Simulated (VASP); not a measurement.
# Density of states of LiCl

LiCl (space group Fm3̄m, No. 225); a = 4.960 Å. Computed with LDA in VASP (11 × 11 × 11 k-points). The cell was relaxed with LDA. Zero is the top of the valence band.

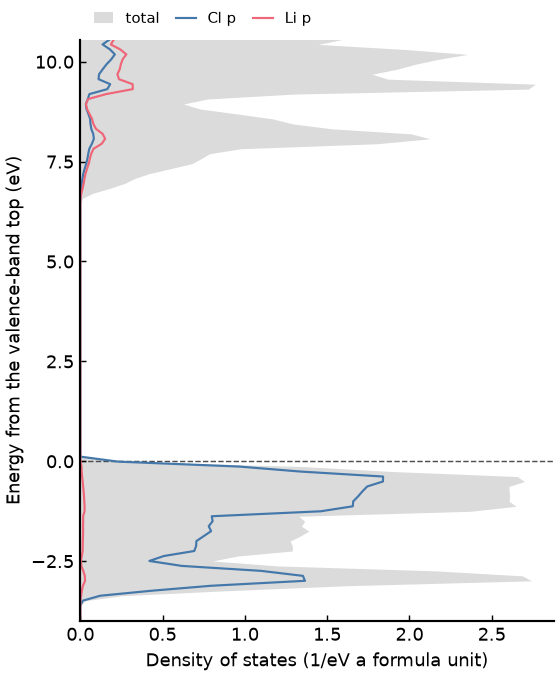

A gap of 6.54 eV parts the filled from the empty states on this mesh. A run along a band path gives 6.51 eV. From about −3.5 eV up to zero the filled states follow one another without a break and hold 6 electrons a formula unit; taken together they are mostly Cl p (about 60 %). The run's other 4 electrons a formula unit lie deeper. LDA as a rule gives too small a gap, so the measured one is probably larger. The curves by orbital and the shares of the total count only what lies inside spheres round the atoms; the rest lies between them.

The run (VASP, SCF and DOS, LDA, LiCl, 2 atoms, k-mesh 11×11×11, cutoff 650 eV) took 11 s on 2 MPI ranks of AMD EPYC 9R45 (Zen 5), shared host.
